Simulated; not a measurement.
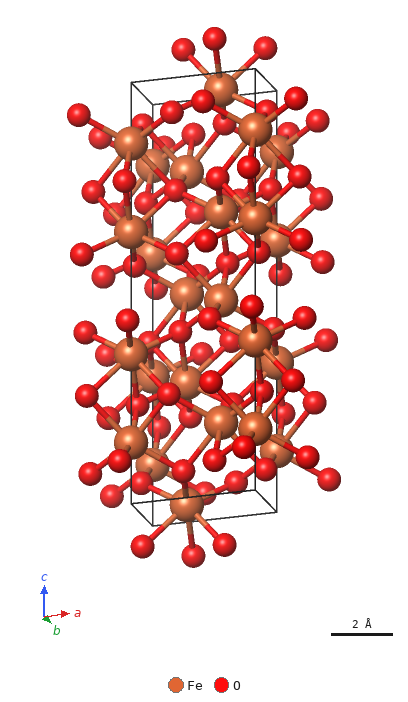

The structure as given in the input (ball-and-stick view of the cell 3 times as large as that of the calculation, set on its symmetry axes, seen at an oblique angle; bonded neighbours outside the cell are drawn too). Near neighbours in the crystal (not all of them lie inside the picture): Fe has 6 O at 2.00 to 2.15 Å; O has 4 Fe at 2.00 to 2.15 Å.

**Geometry relaxation, with input and output: Fe2O3 (part 1 of 2)**

The run: geometry relaxation of Fe2O3 (R-3c, 10 atoms in the cell). Method and program: DFT PBE+U, scalar-relativistic, plane waves, PAW, Ueff = 4 eV on Fe d, spin-polarised.

The structure derives from an entry of the Crystallography Open Database. Figures and captions count atoms from 1; the log counts them from 0 in places.

### Input
```yaml
crystal:
  lattice:
    - [2.5819775222, 1.4907054175, 4.6557560475]
    - [-2.5819775222, 1.4907054175, 4.6557560475]
    - [0.0, -2.9814108349, 4.6557560475]
  atoms:
    - { symbol: Fe, position: [0.3549256042, 0.3549256042, 0.3549256042], spin: 4.36 }
    - { symbol: Fe, position: [0.1450743958, 0.1450743958, 0.1450743958], spin: 4.36 }
    - { symbol: Fe, position: [0.6450743958, 0.6450743958, 0.6450743958], spin: 4.36 }
    - { symbol: Fe, position: [0.8549256042, 0.8549256042, 0.8549256042], spin: 4.36 }
    - { symbol: O, position: [0.5536943157, 0.9463056843, 0.25] }
    - { symbol: O, position: [0.25, 0.5536943157, 0.9463056843] }
    - { symbol: O, position: [0.9463056843, 0.25, 0.5536943157] }
    - { symbol: O, position: [0.4463056843, 0.0536943157, 0.75] }
    - { symbol: O, position: [0.75, 0.4463056843, 0.0536943157] }
    - { symbol: O, position: [0.0536943157, 0.75, 0.4463056843] }
basis:
  ecutwfc: 420
  ecutrho_ratio: 4
kpoints:
  mp_grid: { grid: [4, 4, 4] }
hamiltonian:
  xc: pbe
  hubbard:
    sites:
      - { species: Fe, l: d, u_eff: 4.0, starting_ns: start.occupation_matrices }
    ns_hold: { iters: 6 }
scf:
  occupations: { method: gaussian, width: 0.05 }
  lower_state_search: "off"
output:
  forces: true
  stress: true
  eigenvalues: true
  populations: true
magnetization:
  spin_polarized: true
relax:
  f_tol: 0.01
  max_steps: 40
  cell: { stress_tol: 0.1, fix: [volume] }
```

Run on 8 threads of Arm Neoverse V2, 24 GiB of memory available, shared host.

Launch command:
```bash
dft run input.yaml --threads 8 --pin off --max-ram 22528MiB --backend cpu --events-out ev --progress --plain --runs-dir out
```

### Log
```
Fe: projections on atomic orbitals take those of the free atom [Ne] 3s2 3p6 3d6 4s2, of charge +0.00 (hamiltonian.pseudopotentials.projection_atoms); the dataset's partial waves leave at most 1.1e-6 of an orbital's norm unspanned inside its sphere
O: projections on atomic orbitals take those of the free atom [He] 2s2 2p4, of charge +0.00 (hamiltonian.pseudopotentials.projection_atoms); the dataset's partial waves leave at most 1.9e-8 of an orbital's norm unspanned inside its sphere
hamiltonian.hubbard.sites[].starting_ns: atoms 0, 1, 2, 3 take their starting occupation matrices from start.occupation_matrices, whose run converged (SHA-256 )
Engine: dft, aarch64-unknown-linux-gnu
Pseudopotentials: kind: paw
Pseudopotential: Fe, paw, valence charge 16, recommended cutoff 420 eV (normal), Fe.paw
Pseudopotential: O, paw, valence charge 6, recommended cutoff 420 eV (normal), O.paw
Functional definition: PBE
  parameter kappa = 0.804
  parameter beta = 0.06672455060314922
  exchange = pbe_x(kappa = kappa, mu = beta*pi^2/3)
  correlation = pbe_c(beta = beta)
Crystal: 10 atoms, lattice volume = 107.519 Å³
Basis set: ecut = 420 eV, 2115 PW (Γ), exchange–correlation on 80×80×80 points (8 copies of the dense FFT grid, shifted against one another)
Bands: 71, of which v1, the nominal top of the filled ones, is band 50 counted from 1 (49 counted from 0)
Symmetry: 12 space group operations
Space group: R-3c (ITA 167), of the structure as read, at distance tolerance 4.8e-5 Å
Magnetic group: BNS 167.103 (UNI 1333), of the structure as read, at distance tolerance 4.8e-5 Å
k-points: 13 of 64
Non-local potential: Fe, projectors of the file, l = 0: 3, l = 1: 2, l = 2: 3, l = 3: 1
Non-local potential: O, projectors of the file, l = 0: 2, l = 1: 2, l = 2: 1
PAW form: soft (Blöchl's): semilocal exchange-correlation on the pseudo side does not see the compensation charge
PAW one-centre angular grid: Fe, 590 points (default); XC on 64 Gauss nodes
PAW one-centre angular grid: O, 110 points (default); XC on 64 Gauss nodes
Initial density: superposition of atomic densities (chi_scale 0.1, normalization cell, long waves kept (reshape's long-wave potential 0.01 eV rms))
Starting moments: Σ|m| = 17.44 μB on 4 of 10 sites
Initial wavefunctions: pseudopotential atomic-orbital guess
Functional: x = pbe(κ = 0.804, μ = 0.2195149727645171), c = pbe(β = 0.06672455060314922)
SCF iter   1: F=—  HF=-21314.609689 eV  |F-HF|=—  |Δ(HF+E_count)|=         —  Δρ=6.26e-2 (↑6.26e-2 ↓5.28e-2)  dr2=4.31e0  dr2_m=1.82e0  M=19.832 μB ∫|m|=19.832 μB  β_m=1.00  ethr=3.10e-3  ⟨swp⟩=5.7  Hψ=6132  notcnv=0  defer=11
preconditioner: auto → Kerker (q_TF=auto, 2.696 Å⁻¹)  [metal: Δε(μ)=0.012 eV  Ē_g=12.897 eV  σ=0.050 eV  W_gap=0.13  n_scr=32 (ndim 8)  ℏωp=29.5 eV  f_vac=0.001  D(μ)=4.55/eV (n_scr^D=34)]
spin=Collinear: Kerker preconditioning applied to the charge; magnetization (m = ρ↑ − ρ↓) channel mixes plain (no charge-response kernel on spin).
SCF iter   2: F=—  HF=-21315.098036 eV  |F-HF|=—  |Δ(HF+E_count)|=   4.88e-1  Δρ=2.87e-2 (↑2.87e-2 ↓2.13e-2)  dr2=1.26e0  dr2_m=2.37e-1  M=20.000 μB ∫|m|=20.000 μB  β_m=1.00  ethr=3.10e-3  ⟨swp⟩=2.5  Hψ=3384  notcnv=0  defer=211
preconditioner: auto → Resta (q_TF=auto, 2.696 Å⁻¹)  ε∞=6.1  [insulator: Δε(μ)=0.800 eV  Ē_g=13.086 eV  σ=0.050 eV  W_gap=1.00  n_scr=32 (ndim 8)  ℏωp=29.5 eV  f_vac=0.002  D(μ)=0.00/eV (n_scr^D=0)  ε∞_Penn≈6.1]
spin=Collinear: Resta preconditioning applied to the charge; magnetization (m = ρ↑ − ρ↓) channel mixes plain (no charge-response kernel on spin).
SCF iter   3: F=—  HF=-21315.466235 eV  |F-HF|=—  |Δ(HF+E_count)|=   3.68e-1  Δρ=1.51e-2 (↑1.51e-2 ↓1.32e-2)  dr2=5.74e-1  dr2_m=8.33e-3  M=20.000 μB ∫|m|=20.000 μB  β_m=1.00  ethr=1.26e-3  ⟨swp⟩=2.2  Hψ=2195  notcnv=0  defer=211
SCF iter   4: F=—  HF=-21316.009423 eV  |F-HF|=—  |Δ(HF+E_count)|=   5.43e-1  Δρ=6.89e-3 (↑6.89e-3 ↓6.16e-3)  dr2=7.96e-2  dr2_m=8.70e-4  M=20.000 μB ∫|m|=20.000 μB  β_m=1.00  ethr=5.74e-4  ⟨swp⟩=2.2  Hψ=2878  notcnv=0  defer=211
SCF iter   5: F=—  HF=-21316.248342 eV  |F-HF|=—  |Δ(HF+E_count)|=   2.39e-1  Δρ=4.51e-3 (↑2.07e-3 ↓4.51e-3)  dr2=3.19e-2  dr2_m=2.60e-3  M=20.000 μB ∫|m|=20.000 μB  β_m=1.00  ethr=7.96e-5  ⟨swp⟩=2.0  Hψ=2776  notcnv=0  defer=211
SCF iter   6: F=—  HF=-21316.332177 eV  |F-HF|=—  |Δ(HF+E_count)|=   8.38e-2  Δρ=1.72e-3 (↑1.72e-3 ↓1.16e-3)  dr2=3.69e-3  dr2_m=5.05e-4  M=20.000 μB ∫|m|=20.000 μB  β_m=0.30  ethr=3.19e-5  ⟨swp⟩=2.2  Hψ=2918  notcnv=0  defer=211
SCF iter   7: F=—  HF=-21316.390197 eV  |F-HF|=—  |Δ(HF+E_count)|=   5.80e-2  Δρ=2.92e-3 (↑3.92e-4 ↓2.92e-3)  dr2=9.33e-3  dr2_m=1.96e-3  M=20.000 μB ∫|m|=20.000 μB  β_m=0.30  ethr=3.69e-6  ⟨swp⟩=2.0  Hψ=3334  notcnv=0  defer=211
Mixer restart at iter 7: flushing history
SCF iter   8: F=—  HF=-21316.415125 eV  |F-HF|=—  |Δ(HF+E_count)|=         —  Δρ=1.20e-3 (↑5.70e-4 ↓1.20e-3)  dr2=1.24e-3  dr2_m=6.09e-4  M=20.000 μB ∫|m|=20.000 μB  β_m=0.30  ethr=3.69e-6  ⟨swp⟩=2.0  Hψ=2983  notcnv=0  defer=211
SCF iter   9: F=—  HF=-21316.427744 eV  |F-HF|=—  |Δ(HF+E_count)|=   1.26e-2  Δρ=6.39e-4 (↑5.75e-4 ↓6.39e-4)  dr2=3.39e-4  dr2_m=2.89e-4  M=20.000 μB ∫|m|=20.000 μB  β_m=0.30  ethr=1.24e-6  ⟨swp⟩=2.0  Hψ=2406  notcnv=0  defer=211
Mixer restart at iter 9: flushing history
spin-set hold released at iteration 9 (site moments contracting): the magnetisation degrees of freedom join the quasi-Newton model from the next iteration; the mixer history was flushed
SCF iter  10: F=—  HF=-21316.434046 eV  |F-HF|=—  |Δ(HF+E_count)|=   6.30e-3  Δρ=4.90e-4 (↑4.90e-4 ↓4.22e-4)  dr2=1.61e-4  dr2_m=1.69e-4  M=20.000 μB ∫|m|=20.000 μB  β_m=0.65  ethr=3.39e-7  ⟨swp⟩=2.4  Hψ=2771  notcnv=0  defer=211
SCF iter  11: F=—  HF=-21316.440388 eV  |F-HF|=—  |Δ(HF+E_count)|=   6.34e-3  Δρ=1.33e-4 (↑6.96e-5 ↓1.33e-4)  dr2=8.01e-6  dr2_m=8.55e-6  M=20.000 μB ∫|m|=20.000 μB  β_m=0.76  ethr=1.61e-7  ⟨swp⟩=2.0  Hψ=2935  notcnv=0  defer=211
SCF iter  12: F=—  HF=-21316.440406 eV  |F-HF|=—  |Δ(HF+E_count)|=   1.79e-5  Δρ=1.11e-4 (↑6.30e-5 ↓1.11e-4)  dr2=2.29e-5  dr2_m=1.97e-6  M=20.000 μB ∫|m|=20.000 μB  β_m=0.74  ethr=8.01e-9  ⟨swp⟩=2.0  Hψ=2812  notcnv=0  defer=211
SCF iter  13: F=—  HF=-21316.440405 eV  |F-HF|=—  |Δ(HF+E_count)|=   5.72e-7  Δρ=4.70e-5 (↑2.71e-5 ↓4.70e-5)  dr2=3.38e-6  dr2_m=3.89e-7  M=20.000 μB ∫|m|=20.000 μB  β_m=0.64  ethr=8.01e-9  ⟨swp⟩=2.0  Hψ=2831  notcnv=0  defer=211
SCF iter  14: F=—  HF=-21316.440405 eV  |F-HF|=—  |Δ(HF+E_count)|=   1.02e-7  Δρ=1.70e-5 (↑7.42e-6 ↓1.70e-5)  dr2=4.91e-7  dr2_m=5.08e-8  M=20.000 μB ∫|m|=20.000 μB  β_m=0.82  ethr=3.38e-9  ⟨swp⟩=2.4  Hψ=2556  notcnv=0  defer=211
SCF iter  15: F=—  HF=-21316.440405 eV  |F-HF|=—  |Δ(HF+E_count)|=   2.37e-7  Δρ=7.98e-6 (↑4.86e-6 ↓7.98e-6)  dr2=1.48e-7  dr2_m=9.97e-9  M=20.000 μB ∫|m|=20.000 μB  β_m=0.91  ethr=4.91e-10  ⟨swp⟩=2.0  Hψ=2154  notcnv=0  defer=211
SCF iter  16: F=-21316.440406 eV  HF=-21316.440406 eV  |F-HF|=2.80e-9  |Δ(HF+E_count)|=   5.89e-8  Δρ=1.84e-6 (↑1.19e-6 ↓1.84e-6)  dr2=5.35e-9  dr2_m=7.23e-10  M=20.000 μB ∫|m|=20.000 μB  ethr=1.00e-10  ⟨swp⟩=9.9  Hψ=7704  notcnv=0
SCF 1 converged in 16 iterations: F = -21316.440406 eV  dr2 = 5.35e-9
  greatest PAW one-centre occupation: 1.002 electrons in one spin orbital (limit 2), on the Fe atom at site 3 (counted from 0), in its partial waves of l = 1
relax step   1: F+E_penalty+E_count = -21316.44040554 eV  Δ(F+E_penalty+E_count) = +0.000e0 eV  max|allowed force component| = 1.578e-2 eV/Å  Δτ_max = 0.0000 Å  P = +0.088 GPa  Ω = 107.519 Å³  fix = [volume]  reactions: volume +0.088 GPa  (16 SCF iters, dr2 threshold 1.00e-7 eV, accepted)
Initial density: handed on by an earlier stage of this run
Starting moments: Σ|m| = 17.44 μB on 4 of 10 sites; this step starts from the density that it was given
Initial wavefunctions: those handed on with the density
iter 1 solved again at ethr=2.15e-8 eV; its pass at ethr=3.10e-3 eV (dr2=2.15e-5 eV) is discarded
SCF iter   1: F=—  HF=-21316.440604 eV  |F-HF|=—  |Δ(HF+E_count)|=         —  Δρ=1.77e-4 (↑1.77e-4 ↓1.66e-4)  dr2=2.42e-5  dr2_m=1.46e-5  M=20.000 μB ∫|m|=20.000 μB  β_m=0.30  ethr=2.15e-8  ⟨swp⟩=3.0  Hψ=7930  notcnv=0
preconditioner: auto → Resta (q_TF=auto, 2.696 Å⁻¹)  ε∞=6.0  [insulator: Δε(μ)=1.050 eV  Ē_g=13.179 eV  σ=0.050 eV  W_gap=1.00  n_scr=32 (ndim 8)  ℏωp=29.5 eV  f_vac=0.030  D(μ)=0.00/eV (n_scr^D=0)  ε∞_Penn≈6.0]
spin=Collinear: Resta preconditioning applied to the charge; magnetization (m = ρ↑ − ρ↓) channel mixes plain (no charge-response kernel on spin).
SCF iter   2: F=—  HF=-21316.440621 eV  |F-HF|=—  |Δ(HF+E_count)|=   1.72e-5  Δρ=1.29e-4 (↑1.29e-4 ↓1.21e-4)  dr2=1.35e-5  dr2_m=8.03e-6  M=20.000 μB ∫|m|=20.000 μB  β_m=0.65  ethr=2.15e-8  ⟨swp⟩=1.0  Hψ=1846  notcnv=0
SCF iter   3: F=—  HF=-21316.440645 eV  |F-HF|=—  |Δ(HF+E_count)|=   2.43e-5  Δρ=5.94e-5 (↑2.84e-5 ↓5.94e-5)  dr2=5.97e-6  dr2_m=4.57e-7  M=20.000 μB ∫|m|=20.000 μB  β_m=0.55  ethr=1.35e-8  ⟨swp⟩=2.0  Hψ=2726  notcnv=0
SCF iter   4: F=—  HF=-21316.440645 eV  |F-HF|=—  |Δ(HF+E_count)|=   2.75e-7  Δρ=1.58e-5 (↑9.61e-6 ↓1.58e-5)  dr2=4.11e-7  dr2_m=2.69e-8  M=20.000 μB ∫|m|=20.000 μB  β_m=0.74  ethr=5.97e-9  ⟨swp⟩=2.2  Hψ=2658  notcnv=0
SCF iter   5: F=—  HF=-21316.440645 eV  |F-HF|=—  |Δ(HF+E_count)|=   2.54e-7  Δρ=3.70e-6 (↑3.63e-6 ↓3.70e-6)  dr2=4.75e-8  dr2_m=2.05e-9  M=20.000 μB ∫|m|=20.000 μB  β_m=0.75  ethr=4.11e-10  ⟨swp⟩=2.1  Hψ=2540  notcnv=0
SCF iter   6: F=—  HF=-21316.440645 eV  |F-HF|=—  |Δ(HF+E_count)|=   2.43e-8  Δρ=1.31e-6 (↑9.17e-7 ↓1.31e-6)  dr2=3.83e-9  dr2_m=4.12e-10  M=20.000 μB ∫|m|=20.000 μB  β_m=0.88  ethr=4.75e-11  ⟨swp⟩=2.0  Hψ=2685  notcnv=0
SCF iter   7: F=—  HF=-21316.440645 eV  |F-HF|=—  |Δ(HF+E_count)|=   4.48e-9  Δρ=4.07e-7 (↑3.73e-7 ↓4.07e-7)  dr2=6.90e-10  dr2_m=2.20e-11  M=20.000 μB ∫|m|=20.000 μB  β_m=0.88  ethr=3.83e-12  ⟨swp⟩=1.2  Hψ=4714  notcnv=0
Mixer restart at iter 7: flushing history
SCF iter   8: F=—  HF=-21316.440645 eV  |F-HF|=—  |Δ(HF+E_count)|=         —  Δρ=4.30e-7 (↑4.18e-7 ↓4.30e-7)  dr2=7.96e-10  dr2_m=2.62e-11  M=20.000 μB ∫|m|=20.000 μB  β_m=0.88  ethr=1.00e-12  ⟨swp⟩=1.0  Hψ=1846  notcnv=0
SCF iter   9: F=-21316.440648 eV  HF=-21316.440647 eV  |F-HF|=1.81e-7  |Δ(HF+E_count)|=   1.94e-6  Δρ=8.18e-6 (↑2.55e-7 ↓8.18e-6)  dr2=1.62e-8  dr2_m=1.65e-8  M=20.000 μB ∫|m|=20.000 μB  ethr=1.00e-12  ⟨swp⟩=2.0  Hψ=3146  notcnv=0
SCF 2 converged in 9 iterations: F = -21316.440648 eV  dr2 = 1.62e-8
  greatest PAW one-centre occupation: 1.002 electrons in one spin orbital (limit 2), on the Fe atom at site 2 (counted from 0), in its partial waves of l = 1
relax step   2: F+E_penalty+E_count = -21316.44064761 eV  Δ(F+E_penalty+E_count) = -2.421e-4 eV  max|allowed force component| = 1.758e-2 eV/Å  Δτ_max = 0.0006 Å  P = +0.034 GPa  Ω = 107.519 Å³  fix = [volume]  reactions: volume +0.034 GPa  (9 SCF iters, dr2 threshold 3.09e-7 eV, accepted)
iter 1 solved again at ethr=3.67e-9 eV; its pass at ethr=3.10e-3 eV (dr2=3.67e-6 eV) is discarded
SCF iter   1: F=—  HF=-21316.440719 eV  |F-HF|=—  |Δ(HF+E_count)|=         —  Δρ=8.11e-5 (↑7.46e-5 ↓8.11e-5)  dr2=3.46e-6  dr2_m=4.28e-6  M=20.000 μB ∫|m|=20.000 μB  β_m=0.30  ethr=3.67e-9  ⟨swp⟩=3.0  Hψ=7439  notcnv=0
preconditioner: auto → Resta (q_TF=auto, 2.696 Å⁻¹)  ε∞=6.0  [insulator: Δε(μ)=1.050 eV  Ē_g=13.180 eV  σ=0.050 eV  W_gap=1.00  n_scr=32 (ndim 8)  ℏωp=29.5 eV  f_vac=0.031  D(μ)=0.00/eV (n_scr^D=0)  ε∞_Penn≈6.0]
spin=Collinear: Resta preconditioning applied to the charge; magnetization (m = ρ↑ − ρ↓) channel mixes plain (no charge-response kernel on spin).
SCF iter   2: F=—  HF=-21316.440721 eV  |F-HF|=—  |Δ(HF+E_count)|=   1.95e-6  Δρ=5.92e-5 (↑5.49e-5 ↓5.92e-5)  dr2=1.82e-6  dr2_m=2.34e-6  M=20.000 μB ∫|m|=20.000 μB  β_m=0.65  ethr=3.46e-9  ⟨swp⟩=1.0  Hψ=1846  notcnv=0
SCF iter   3: F=—  HF=-21316.440723 eV  |F-HF|=—  |Δ(HF+E_count)|=   2.72e-6  Δρ=2.78e-5 (↑1.27e-5 ↓2.78e-5)  dr2=1.25e-6  dr2_m=1.00e-7  M=20.000 μB ∫|m|=20.000 μB  β_m=0.52  ethr=1.82e-9  ⟨swp⟩=2.0  Hψ=2676  notcnv=0
SCF iter   4: F=—  HF=-21316.440723 eV  |F-HF|=—  |Δ(HF+E_count)|=   1.93e-7  Δρ=4.52e-6 (↑2.99e-6 ↓4.52e-6)  dr2=2.67e-8  dr2_m=3.09e-9  M=20.000 μB ∫|m|=20.000 μB  β_m=0.76  ethr=1.25e-9  ⟨swp⟩=2.1  Hψ=2596  notcnv=0
SCF iter   5: F=—  HF=-21316.440723 eV  |F-HF|=—  |Δ(HF+E_count)|=   1.85e-8  Δρ=9.68e-7 (↑8.99e-7 ↓9.68e-7)  dr2=2.64e-9  dr2_m=1.09e-10  M=20.000 μB ∫|m|=20.000 μB  β_m=0.83  ethr=2.67e-11  ⟨swp⟩=2.3  Hψ=2586  notcnv=0
SCF iter   6: F=—  HF=-21316.440723 eV  |F-HF|=—  |Δ(HF+E_count)|=   1.79e-9  Δρ=2.69e-7 (↑2.69e-7 ↓2.52e-7)  dr2=1.58e-10  dr2_m=1.57e-11  M=20.000 μB ∫|m|=20.000 μB  β_m=0.85  ethr=2.64e-12  ⟨swp⟩=2.5  Hψ=2875  notcnv=0
SCF iter   7: F=—  HF=-21316.440723 eV  |F-HF|=—  |Δ(HF+E_count)|=  1.06e-10  Δρ=1.38e-7 (↑9.27e-8 ↓1.38e-7)  dr2=3.90e-11  dr2_m=2.95e-12  M=20.000 μB ∫|m|=20.000 μB  β_m=0.85  ethr=1.00e-12  ⟨swp⟩=1.0  Hψ=4267  notcnv=0
Mixer restart at iter 7: flushing history
SCF iter   8: F=—  HF=-21316.440723 eV  |F-HF|=—  |Δ(HF+E_count)|=         —  Δρ=1.34e-7 (↑1.01e-7 ↓1.34e-7)  dr2=3.90e-11  dr2_m=2.64e-12  M=20.000 μB ∫|m|=20.000 μB  β_m=0.85  ethr=1.00e-12  ⟨swp⟩=1.0  Hψ=1846  notcnv=0
SCF iter   9: F=—  HF=-21316.440723 eV  |F-HF|=—  |Δ(HF+E_count)|=   2.13e-7  Δρ=2.94e-6 (↑8.33e-8 ↓2.94e-6)  dr2=5.10e-9  dr2_m=2.07e-9  M=20.000 μB ∫|m|=20.000 μB  β_m=0.92  ethr=1.00e-12  ⟨swp⟩=2.3  Hψ=3259  notcnv=0
SCF iter  10: F=-21316.440723 eV  HF=-21316.440723 eV  |F-HF|=1.42e-8  |Δ(HF+E_count)|=   3.25e-8  Δρ=2.74e-6 (↑1.73e-6 ↓2.74e-6)  dr2=1.41e-8  dr2_m=5.18e-10  M=20.000 μB ∫|m|=20.000 μB  ethr=1.00e-12  ⟨swp⟩=3.5  Hψ=4752  notcnv=0
SCF 3 converged in 10 iterations: F = -21316.440723 eV  dr2 = 1.41e-8
relax step   3: F+E_penalty+E_count = -21316.44072343 eV  Δ(F+E_penalty+E_count) = -7.582e-5 eV  max|allowed force component| = 7.957e-3 eV/Å  Δτ_max = 0.0008 Å  P = +0.046 GPa  Ω = 107.519 Å³  energy of the carried Pulay correction = +1.529e-16 eV  fix = [volume]  reactions: volume +0.046 GPa  (10 SCF iters, dr2 threshold 1.93e-8 eV, accepted)
Initial wavefunctions: pseudopotential atomic-orbital guess (no wavefunctions were taken with the density)
iter 1 solved again at ethr=4.44e-8 eV; its pass at ethr=3.10e-3 eV (dr2=4.44e-5 eV) is discarded
SCF iter   1: F=—  HF=-21316.440293 eV  |F-HF|=—  |Δ(HF+E_count)|=         —  Δρ=1.28e-4 (↑1.28e-4 ↓5.28e-5)  dr2=7.79e-7  dr2_m=1.49e-6  M=20.000 μB ∫|m|=20.000 μB  β_m=0.30  ethr=4.44e-8  ⟨swp⟩=3.5  Hψ=11638  notcnv=0
spin=Collinear: Resta preconditioning applied to the charge; magnetization (m = ρ↑ − ρ↓) channel mixes plain (no charge-response kernel on spin).
SCF iter   2: F=—  HF=-21316.440536 eV  |F-HF|=—  |Δ(HF+E_count)|=   2.43e-4  Δρ=8.97e-5 (↑8.97e-5 ↓3.73e-5)  dr2=3.78e-7  dr2_m=7.32e-7  M=20.000 μB ∫|m|=20.000 μB  β_m=0.65  ethr=7.79e-10  ⟨swp⟩=1.7  Hψ=2039  notcnv=0
SCF iter   3: F=—  HF=-21316.440773 eV  |F-HF|=—  |Δ(HF+E_count)|=   2.37e-4  Δρ=7.12e-6 (↑3.85e-6 ↓7.12e-6)  dr2=8.75e-8  dr2_m=4.54e-9  M=20.000 μB ∫|m|=20.000 μB  β_m=0.49  ethr=3.78e-10  ⟨swp⟩=2.3  Hψ=2643  notcnv=0
SCF iter   4: F=—  HF=-21316.440773 eV  |F-HF|=—  |Δ(HF+E_count)|=   1.06e-7  Δρ=5.01e-7 (↑4.12e-7 ↓5.01e-7)  dr2=7.64e-11  dr2_m=3.05e-11  M=20.000 μB ∫|m|=20.000 μB  β_m=0.51  ethr=8.75e-11  ⟨swp⟩=1.9  Hψ=2430  notcnv=0
SCF iter   5: F=—  HF=-21316.440773 eV  |F-HF|=—  |Δ(HF+E_count)|=   4.73e-9  Δρ=2.62e-7 (↑1.98e-7 ↓2.62e-7)  dr2=2.80e-11  dr2_m=1.11e-11  M=20.000 μB ∫|m|=20.000 μB  β_m=0.75  ethr=1.00e-12  ⟨swp⟩=1.2  Hψ=1886  notcnv=0
SCF iter   6: F=—  HF=-21316.440773 eV  |F-HF|=—  |Δ(HF+E_count)|=   1.26e-9  Δρ=3.30e-8 (↑2.96e-8 ↓3.30e-8)  dr2=2.01e-12  dr2_m=1.15e-13  M=20.000 μB ∫|m|=20.000 μB  β_m=0.71  ethr=1.00e-12  ⟨swp⟩=1.0  Hψ=1846  notcnv=0
SCF iter   7: F=-21316.440773 eV  HF=-21316.440773 eV  |F-HF|=0.00e0  |Δ(HF+E_count)|=  3.64e-12  Δρ=1.29e-8 (↑8.80e-9 ↓1.29e-8)  dr2=2.62e-13  dr2_m=1.57e-14  M=20.000 μB ∫|m|=20.000 μB  ethr=1.00e-12  ⟨swp⟩=1.2  Hψ=3888  notcnv=0
SCF 4 converged in 7 iterations: F = -21316.440773 eV  dr2 = 2.62e-13
relax step   4: F+E_penalty+E_count = -21316.44077325 eV  Δ(F+E_penalty+E_count) = -4.982e-5 eV  max|allowed force component| = 7.967e-3 eV/Å  Δτ_max = 0.0000 Å  P = +0.047 GPa  Ω = 107.519 Å³  fix = [volume]  reactions: volume +0.047 GPa  stress off target by 4.75e-2 GPa on what of the cell is left free  SCF on the basis re-selected at this cell (its energy is not comparable with the rows above)  (7 SCF iters)
```

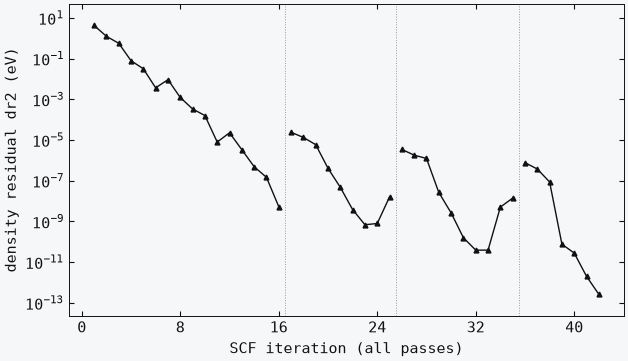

Convergence of the self-consistent field: density residual dr2 against the SCF iteration. The dotted lines part the SCF passes of the relaxation: geometry steps, rejected trials and re-solves on a re-selected basis. The passes take 16, 9, 10 and 7 iterations.

Run time: the PBE+U fixed-volume relaxation behind this (10 atoms in its input) took 11 s (wall time) on 8 threads of Arm Neoverse V2. The machine was shared with other jobs. The program was a development build.
